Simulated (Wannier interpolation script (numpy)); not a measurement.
# The intrinsic anomalous Hall effect of Fe₄N

Fe₄N (space group Pm3̄m, No. 221), with a = 3.674 Å. The ferromagnetic state has a spin moment of 9.34 μB a primitive cell. PBE with spin–orbit coupling in Quantum ESPRESSO, Wannier interpolation from 4 × 4 × 4 to 84 × 84 × 84 k-points, with Fermi occupations at 300 K. Moments lie along a cube edge. Positive values count along the magnetisation (the majority spins point the other way).

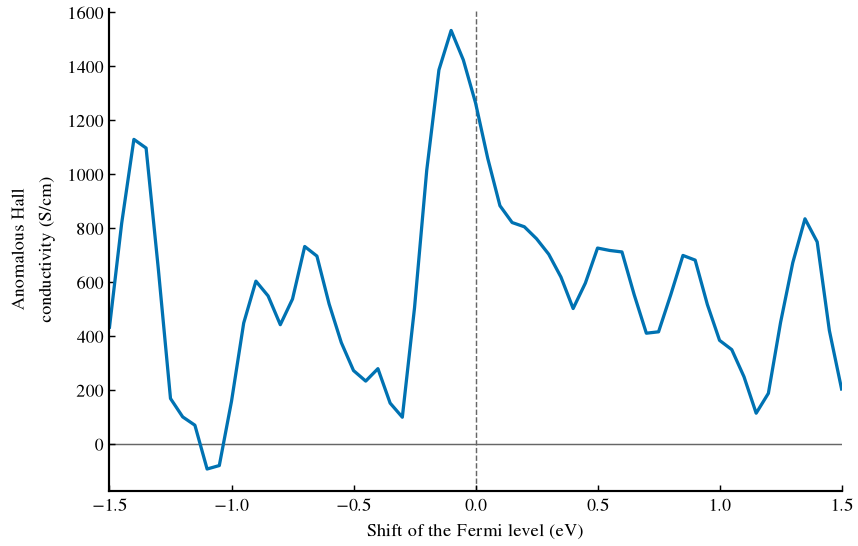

The anomalous Hall conductivity of the neutral crystal, at zero shift, is 1260 S/cm. It is sensitive to the filling: within 0.1 eV to either side it ranges from 883 to 1530 S/cm. The curve crosses zero at about −1.15 and −1.05 eV. The unnamed code, with its own potentials, gives 1310 S/cm for the same cell. Small kinks in the curve can come from the finite mesh. The horizontal axis shifts the Fermi level through fixed bands, a rough stand-in for doping or alloying. This is the intrinsic part alone; skew scattering and side jump are left out.

Values given without a source come from calculations.

Measured cost of this study's runs, whether or not they are used above (PBE, spin-orbit, Fe4N, 5 atoms, cutoff 1047.6 eV), on shared hosts:

| program | run | k-mesh | hardware | wall time |
| --- | --- | --- | --- | --- |
| Quantum ESPRESSO's pw.x | SCF | 6×6×6 | 16 MPI ranks of Arm Neoverse V2 | 96 s |
| Quantum ESPRESSO's pw.x | states at fixed density | 4×4×4 | 16 MPI ranks of Arm Neoverse V2 | 3.2 min |
| Wannier interpolation script | sums over meshes up to 84×84×84 | 4×4×4 | 16 threads of Arm Neoverse V2 | 4.1 min |

Each time is that of one step. Some steps read the files of earlier runs, which need not all be listed here.
